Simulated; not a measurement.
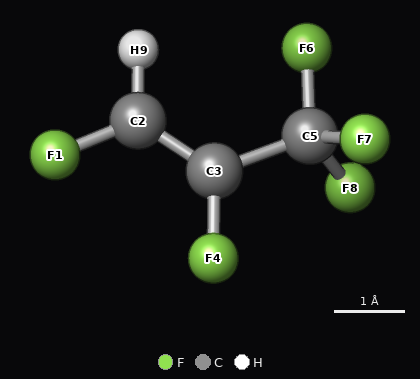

*The structure as given in the input (ball-and-stick view, seen at a tilt; atoms are numbered from 1 in the order of the input).*

Bond lengths as drawn: C–C 1.32 to 1.50 Å, C–F 1.32 to 1.33 Å and C–H 1.08 Å.

# Run report: C3HF5, molecular dynamics (part 1 of 2)

C3HF5, computed with RKS revPBE/6-31G*.

The geometry comes from this level: PBE0-D4/def2-TZVP. Figures and captions count atoms from 1; the log counts them from 0 in places.

**Input**
```yaml
crystal:
  periodic: [false, false, false]
  atoms:
    - {symbol: F, position_ang: [-0.007620, -1.631276, 1.997955]}
    - {symbol: C, position_ang: [-0.072391, -0.522686, 1.281276]}
    - {symbol: C, position_ang: [0.085495, -0.538474, -0.031507]}
    - {symbol: F, position_ang: [0.316511, -1.651179, -0.713339]}
    - {symbol: C, position_ang: [0.021655, 0.686764, -0.889953]}
    - {symbol: F, position_ang: [-0.211013, 1.774506, -0.153124]}
    - {symbol: F, position_ang: [1.166389, 0.869591, -1.551495]}
    - {symbol: F, position_ang: [-0.949545, 0.585405, -1.799936]}
    - {symbol: H, position_ang: [-0.260882, 0.381047, 1.842924]}
basis:
  gaussian: {orbitals: "6-31G*"}
hamiltonian: {xc: {name: revPBE}}
md: {timestep: 0.5 fs, n_steps: 30, ensemble: nvt_langevin, temperature: 1500, initial_velocities: maxwell_boltzmann, friction: 0.01, seed: 220}
```

Launched with:
```bash
dft run in.yaml --threads 4 --pin off --events-out ev --progress --plain --max-ram 11315MiB
```

**What the program printed**
```
Functional definition: revPBE
  name "revPBE"
  cite "Zhang & Yang, Phys. Rev. Lett. 80, 890 (1998) doi:10.1103/PhysRevLett.80.890"
  cite "Perdew, Burke & Ernzerhof, Phys. Rev. Lett. 77, 3865 (1996) doi:10.1103/PhysRevLett.77.3865"
  parameter kappa = 1.245
  parameter beta = 0.06672455060314922
  exchange = pbe_x(kappa = kappa, mu = beta*pi^2/3)
  correlation = pbe_c(beta = beta)
1165 factors; their error is unknown
mean field evaluation 1: about -16701.3725 eV, gradient 4.4e1 eV
mean field evaluation 2: about -16698.8736 eV, gradient 6.0e1 eV
mean field evaluation 4: about -16704.5010 eV, gradient 5.3e0 eV
mean field evaluation 8: about -16704.5679 eV, gradient 1.5e-1 eV
mean field evaluation 16: about -16704.4622 eV, gradient 5.2e-4 eV
mean field -16704.46215592 eV, -613.8776615390 hartree, gradient 5.9e-5 eV, S^2 0.000000; 0 other end points of the search recorded, 0 dependent functions left out
the calculation of the forces begins
reference -16704.46217307 eV, -613.8776621693 hartree; 32, 32 occupied and 90, 90 virtual orbitals, 1165 factors
md step     0: t =     0.00 fs  T =  1333.3 K  F+E_penalty+E_count = -16704.46215592 eV  E_kin = 1.551120 eV  (30 SCF iters)
these checks for a lower state are left out or cut short: starts, cluster_reference, orbital_swaps, neighbouring_geometries, increment
1165 factors; their error is unknown
mean field -16704.44809208 eV, -613.8771447022 hartree, gradient 7.7e-6 eV, S^2 0.000000; 0 other end points of the search recorded, 0 dependent functions left out
the calculation of the forces begins
reference -16704.44810922 eV, -613.8771453324 hartree; 32, 32 occupied and 90, 90 virtual orbitals, 1165 factors
md step     1: t =     0.50 fs  T =  1272.3 K  F+E_penalty+E_count = -16704.44809208 eV  E_kin = 1.480095 eV  (33 SCF iters)
[... from here on the SCF iterations and repeated set-up lines of each step are left out, up to the last step ...]
md step     2: t =     1.00 fs  T =  1251.3 K  F+E_penalty+E_count = -16704.38603661 eV  E_kin = 1.455635 eV  (33 SCF iters)
md step     3: t =     1.50 fs  T =  1163.0 K  F+E_penalty+E_count = -16704.29020178 eV  E_kin = 1.352952 eV  (33 SCF iters)
md step     4: t =     2.00 fs  T =  1089.3 K  F+E_penalty+E_count = -16704.17784055 eV  E_kin = 1.267275 eV  (33 SCF iters)
md step     5: t =     2.50 fs  T =   980.4 K  F+E_penalty+E_count = -16704.06310920 eV  E_kin = 1.140519 eV  (33 SCF iters)
md step     6: t =     3.00 fs  T =   933.8 K  F+E_penalty+E_count = -16703.95693937 eV  E_kin = 1.086313 eV  (33 SCF iters)
md step     7: t =     3.50 fs  T =   874.5 K  F+E_penalty+E_count = -16703.87816982 eV  E_kin = 1.017301 eV  (33 SCF iters)
md step     8: t =     4.00 fs  T =   874.1 K  F+E_penalty+E_count = -16703.84729912 eV  E_kin = 1.016827 eV  (33 SCF iters)
md step     9: t =     4.50 fs  T =   932.5 K  F+E_penalty+E_count = -16703.84954032 eV  E_kin = 1.084861 eV  (33 SCF iters)
md step    10: t =     5.00 fs  T =  1009.1 K  F+E_penalty+E_count = -16703.87903294 eV  E_kin = 1.173966 eV  (33 SCF iters)
md step    11: t =     5.50 fs  T =  1067.9 K  F+E_penalty+E_count = -16703.93929036 eV  E_kin = 1.242285 eV  (33 SCF iters)
md step    12: t =     6.00 fs  T =  1140.8 K  F+E_penalty+E_count = -16704.01661124 eV  E_kin = 1.327113 eV  (33 SCF iters)
md step    13: t =     6.50 fs  T =  1288.7 K  F+E_penalty+E_count = -16704.09247630 eV  E_kin = 1.499177 eV  (33 SCF iters)
md step    14: t =     7.00 fs  T =  1379.7 K  F+E_penalty+E_count = -16704.14211718 eV  E_kin = 1.605049 eV  (33 SCF iters)
md step    15: t =     7.50 fs  T =  1402.2 K  F+E_penalty+E_count = -16704.14661585 eV  E_kin = 1.631250 eV  (33 SCF iters)
md step    16: t =     8.00 fs  T =  1443.3 K  F+E_penalty+E_count = -16704.09584276 eV  E_kin = 1.679057 eV  (33 SCF iters)
md step    17: t =     8.50 fs  T =  1351.3 K  F+E_penalty+E_count = -16703.99994768 eV  E_kin = 1.572060 eV  (33 SCF iters)
md step    18: t =     9.00 fs  T =  1253.9 K  F+E_penalty+E_count = -16703.91050137 eV  E_kin = 1.458745 eV  (52 SCF iters)
md step    19: t =     9.50 fs  T =  1259.4 K  F+E_penalty+E_count = -16703.87322985 eV  E_kin = 1.465079 eV  (33 SCF iters)
md step    20: t =    10.00 fs  T =  1350.6 K  F+E_penalty+E_count = -16703.90881650 eV  E_kin = 1.571215 eV  (32 SCF iters)
md step    21: t =    10.50 fs  T =  1488.8 K  F+E_penalty+E_count = -16703.99660278 eV  E_kin = 1.731940 eV  (34 SCF iters)
md step    22: t =    11.00 fs  T =  1532.9 K  F+E_penalty+E_count = -16704.07626396 eV  E_kin = 1.783303 eV  (33 SCF iters)
md step    23: t =    11.50 fs  T =  1465.8 K  F+E_penalty+E_count = -16704.10938556 eV  E_kin = 1.705236 eV  (34 SCF iters)
md step    24: t =    12.00 fs  T =  1400.9 K  F+E_penalty+E_count = -16704.08986248 eV  E_kin = 1.629745 eV  (34 SCF iters)
md step    25: t =    12.50 fs  T =  1309.4 K  F+E_penalty+E_count = -16704.03523296 eV  E_kin = 1.523303 eV  (33 SCF iters)
md step    26: t =    13.00 fs  T =  1222.6 K  F+E_penalty+E_count = -16703.96669244 eV  E_kin = 1.422339 eV  (33 SCF iters)
md step    27: t =    13.50 fs  T =  1202.5 K  F+E_penalty+E_count = -16703.89906480 eV  E_kin = 1.398959 eV  (33 SCF iters)
md step    28: t =    14.00 fs  T =  1158.1 K  F+E_penalty+E_count = -16703.84437505 eV  E_kin = 1.347241 eV  (34 SCF iters)
md step    29: t =    14.50 fs  T =  1187.6 K  F+E_penalty+E_count = -16703.80230258 eV  E_kin = 1.381596 eV  (34 SCF iters)
these checks for a lower state are left out or cut short: starts, cluster_reference, orbital_swaps, neighbouring_geometries, increment
1165 factors; their error is unknown
mean field evaluation 256: about -16703.7759 eV, gradient 1.9e-5 eV
mean field -16703.77589797 eV, -613.8524420246 hartree, gradient 1.9e-5 eV, S^2 0.000000; 0 other end points of the search recorded, 0 dependent functions left out
the calculation of the forces begins
reference -16703.77591563 eV, -613.8524426733 hartree; 32, 32 occupied and 90, 90 virtual orbitals, 1165 factors
1165 factors; their error is unknown
mean field -16703.77589797 eV, -613.8524420246 hartree, gradient 1.9e-5 eV, S^2 0.000000; 1 other end points of the search recorded, 0 dependent functions left out
the calculation of the forces begins
reference -16703.77591563 eV, -613.8524426733 hartree; 32, 32 occupied and 90, 90 virtual orbitals, 1165 factors
md step    30: t =    15.00 fs  T =  1134.2 K  F+E_penalty+E_count = -16703.77589797 eV  E_kin = 1.319415 eV  (52 SCF iters)
```

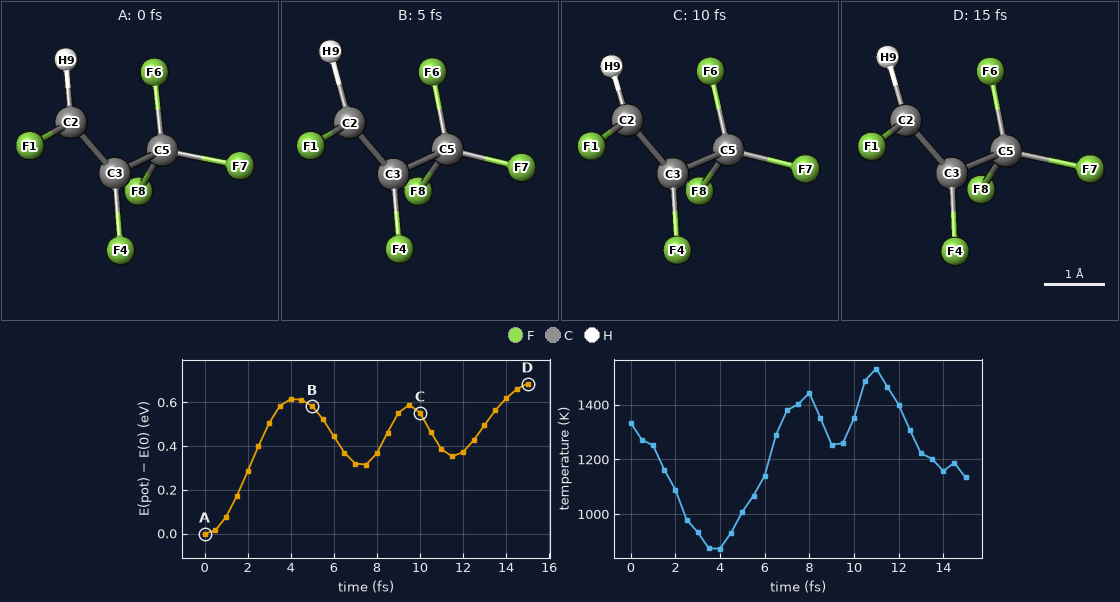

*Frames of the molecular dynamics (ball-and-stick, seen at a tilt) above the curves, on which the letters mark them.*

The trajectory kept here has 31 frames over 15 fs. The temperature starts at 1333 K, ranges from 874 to 1533 K and averages 1323 K over the second half. The potential energy ends 0.686 eV above its first value. After an unweighted best fit of the last frame on the first, the root-mean-square displacement is 0.17 Å, and H9 has moved furthest (0.29 Å).

```
Total energy: -16703.77591563 eV, -613.8524426733 hartree
Atom 0 at     0.010407    -1.514598     2.062703 Å, force    -0.619772     1.201005    -0.262386 eV/Å
Atom 1 at    -0.211508    -0.402718     1.300049 Å, force    -1.187514     1.645350     0.117131 eV/Å
Atom 2 at     0.020881    -0.490891    -0.041708 Å, force     1.508304    -2.087500     0.201694 eV/Å
Atom 3 at     0.413502    -1.776235    -0.486551 Å, force    -0.311190     1.995495    -0.033487 eV/Å
Atom 4 at     0.076464     0.695005    -0.987067 Å, force    -0.486950    -0.431067    -1.366017 eV/Å
Atom 5 at    -0.259939     1.744262    -0.185451 Å, force     0.675925     0.693175    -0.617957 eV/Å
Atom 6 at     1.268541     0.931078    -1.760412 Å, force    -1.781450    -0.430555     2.040412 eV/Å
Atom 7 at    -0.916900     0.585770    -1.943607 Å, force     0.529365     0.046280     0.305704 eV/Å
Atom 8 at    -0.779015     0.581824     1.732104 Å, force     1.673283    -2.632183    -0.385093 eV/Å
Dipole moment:    -0.140935     0.187644     0.285884 e Å
```

**Trajectory as extended XYZ (Å, eV, eV/Å), 31 frames, from step=0 to step=30**
```
9
Properties=species:S:1:pos:R:3:forces:R:3 step=0 time_fs=0.0 energy=-16704.46216 temperature=1333.3
F    -0.0076   -1.6313    1.9980    0.0490  -1.0362   0.7642
C    -0.0724   -0.5227    1.2813   -0.1475   0.6342   0.5298
C     0.0855   -0.5385   -0.0315   -0.0230   0.6198  -0.5123
F     0.3165   -1.6512   -0.7133    0.2282  -1.1209  -0.6497
C     0.0217    0.6868   -0.8900    0.0287  -0.5966   0.4336
F    -0.2110    1.7745   -0.1531   -0.2643   1.2115   0.8639
F     1.1664    0.8696   -1.5515    1.2760   0.1392  -0.7000
F    -0.9495    0.5854   -1.7999   -1.0737  -0.1766  -0.9759
H    -0.2609    0.3810    1.8429   -0.0734   0.3256   0.2466
9
Properties=species:S:1:pos:R:3:forces:R:3 step=1 time_fs=0.5 energy=-16704.44809 temperature=1272.3
F    -0.0070   -1.6284    1.9985    0.0540  -1.0835   0.6692
C    -0.0778   -0.5213    1.2777   -0.3982   1.4055   1.4907
C     0.0815   -0.5376   -0.0322    0.0757   0.7853  -0.6494
F     0.3201   -1.6523   -0.7056    0.2513  -1.1707  -0.6959
C     0.0313    0.6911   -0.8930   -0.4784  -0.8952   0.4388
F    -0.2119    1.7704   -0.1517   -0.1974   1.3218   0.8425
F     1.1667    0.8694   -1.5576    1.4299   0.2077  -0.7474
F    -0.9507    0.5838   -1.8023   -0.8857  -0.1229  -0.8608
H    -0.2878    0.3889    1.8817    0.1488  -0.4480  -0.4877
9
Properties=species:S:1:pos:R:3:forces:R:3 step=2 time_fs=1.0 energy=-16704.38604 temperature=1251.3
F    -0.0061   -1.6252    1.9992    0.0628  -1.1491   0.5885
C    -0.0825   -0.5205    1.2743   -0.6434   2.0543   2.3481
C     0.0777   -0.5372   -0.0335    0.1675   0.9591  -0.7528
F     0.3238   -1.6536   -0.6983    0.2769  -1.2349  -0.7498
C     0.0411    0.6951   -0.8968   -1.0046  -1.1737   0.5030
F    -0.2125    1.7666   -0.1505   -0.1335   1.4062   0.8068
F     1.1670    0.8697   -1.5631    1.6127   0.2769  -0.8225
F    -0.9518    0.5819   -1.8052   -0.7034  -0.0675  -0.7575
H    -0.3142    0.3968    1.9207    0.3649  -1.0714  -1.1637
9
Properties=species:S:1:pos:R:3:forces:R:3 step=3 time_fs=1.5 energy=-16704.29020 temperature=1163.0
F    -0.0045   -1.6220    2.0000    0.0730  -1.2109   0.5172
C    -0.0868   -0.5198    1.2712   -0.8612   2.5425   3.0281
C     0.0739   -0.5367   -0.0355    0.2494   1.1029  -0.7912
F     0.3277   -1.6552   -0.6909    0.3035  -1.2977  -0.8079
C     0.0506    0.6985   -0.9009   -1.5157  -1.4113   0.5862
F    -0.2134    1.7629   -0.1493   -0.0655   1.4641   0.7561
F     1.1679    0.8696   -1.5684    1.7890   0.3459  -0.8998
F    -0.9528    0.5801   -1.8085   -0.5296  -0.0141  -0.6660
H    -0.3403    0.4038    1.9569    0.5570  -1.5213  -1.7228
9
Properties=species:S:1:pos:R:3:forces:R:3 step=4 time_fs=2.0 energy=-16704.17784 temperature=1089.3
F    -0.0027   -1.6187    2.0009    0.0804  -1.2364   0.4422
C    -0.0908   -0.5189    1.2682   -1.0450   2.8799   3.5549
C     0.0703   -0.5359   -0.0380    0.3297   1.1936  -0.7915
F     0.3319   -1.6571   -0.6839    0.3249  -1.3361  -0.8557
C     0.0594    0.7014   -0.9051   -1.9752  -1.6005   0.6475
F    -0.2147    1.7596   -0.1486    0.0070   1.5036   0.7023
F     1.1693    0.8693   -1.5742    1.9329   0.4069  -0.9539
F    -0.9533    0.5788   -1.8123   -0.3752   0.0308  -0.5874
H    -0.3653    0.4114    1.9878    0.7205  -1.8417  -2.1584
9
Properties=species:S:1:pos:R:3:forces:R:3 step=5 time_fs=2.5 energy=-16704.06311 temperature=980.4
F    -0.0010   -1.6156    2.0016    0.0861  -1.2429   0.3734
C    -0.0944   -0.5176    1.2658   -1.1924   3.1040   3.9073
C     0.0669   -0.5348   -0.0410    0.4028   1.2501  -0.7281
F     0.3364   -1.6590   -0.6770    0.3424  -1.3620  -0.8978
C     0.0678    0.7039   -0.9092   -2.3782  -1.7497   0.6932
F    -0.2158    1.7568   -0.1486    0.0766   1.5307   0.6498
F     1.1713    0.8692   -1.5804    2.0479   0.4579  -0.9913
F    -0.9533    0.5777   -1.8163   -0.2405   0.0699  -0.5221
H    -0.3885    0.4186    2.0140    0.8552  -2.0580  -2.4843
9
Properties=species:S:1:pos:R:3:forces:R:3 step=6 time_fs=3.0 energy=-16703.95694 temperature=933.8
F     0.0009   -1.6125    2.0025    0.0894  -1.2389   0.3142
C    -0.0978   -0.5155    1.2646   -1.2919   3.2307   4.0643
C     0.0634   -0.5338   -0.0445    0.4603   1.3149  -0.5604
F     0.3409   -1.6605   -0.6705    0.3587  -1.3939  -0.9393
C     0.0759    0.7063   -0.9132   -2.7681  -1.8756   0.7309
F    -0.2166    1.7546   -0.1485    0.1479   1.5354   0.5872
F     1.1732    0.8689   -1.5867    2.1529   0.5069  -1.0222
F    -0.9535    0.5768   -1.8207   -0.1070   0.1105  -0.4519
H    -0.4086    0.4243    2.0367    0.9577  -2.1900  -2.7227
9
Properties=species:S:1:pos:R:3:forces:R:3 step=7 time_fs=3.5 energy=-16703.87817 temperature=874.5
F     0.0027   -1.6092    2.0041    0.0881  -1.2118   0.2555
C    -0.1013   -0.5123    1.2644   -1.3437   3.2413   4.0804
C     0.0595   -0.5331   -0.0478    0.5142   1.3908  -0.3577
F     0.3454   -1.6622   -0.6640    0.3714  -1.4196  -0.9724
C     0.0841    0.7088   -0.9171   -3.1773  -2.0001   0.7935
F    -0.2178    1.7532   -0.1481    0.2257   1.5154   0.5086
F     1.1750    0.8684   -1.5929    2.2762   0.5618  -1.0616
F    -0.9535    0.5758   -1.8252    0.0223   0.1546  -0.3812
H    -0.4252    0.4264    2.0525    1.0231  -2.2324  -2.8651
9
Properties=species:S:1:pos:R:3:forces:R:3 step=8 time_fs=4.0 energy=-16703.84730 temperature=874.1
F     0.0044   -1.6056    2.0057    0.0848  -1.1661   0.1950
C    -0.1048   -0.5075    1.2647   -1.3582   3.1325   3.9778
C     0.0561   -0.5323   -0.0510    0.5605   1.4508  -0.1360
F     0.3494   -1.6641   -0.6570    0.3816  -1.4278  -0.9954
C     0.0919    0.7112   -0.9208   -3.5474  -2.1024   0.8481
F    -0.2193    1.7523   -0.1476    0.3056   1.4769   0.4231
F     1.1771    0.8681   -1.5991    2.3761   0.6138  -1.0875
F    -0.9532    0.5748   -1.8298    0.1409   0.1960  -0.3155
H    -0.4390    0.4219    2.0590    1.0561  -2.1738  -2.9097
9
Properties=species:S:1:pos:R:3:forces:R:3 step=9 time_fs=4.5 energy=-16703.84954 temperature=932.5
F     0.0059   -1.6018    2.0076    0.0812  -1.1182   0.1423
C    -0.1084   -0.5018    1.2662   -1.3459   2.9566   3.7461
C     0.0528   -0.5309   -0.0540    0.6097   1.4610   0.1123
F     0.3535   -1.6665   -0.6501    0.3812  -1.3917  -0.9905
C     0.0996    0.7133   -0.9242   -3.8835  -2.1832   0.8827
F    -0.2207    1.7515   -0.1469    0.3835   1.4361   0.3394
F     1.1793    0.8683   -1.6056    2.4518   0.6580  -1.0968
F    -0.9527    0.5742   -1.8344    0.2530   0.2338  -0.2502
H    -0.4516    0.4133    2.0595    1.0689  -2.0524  -2.8853
```
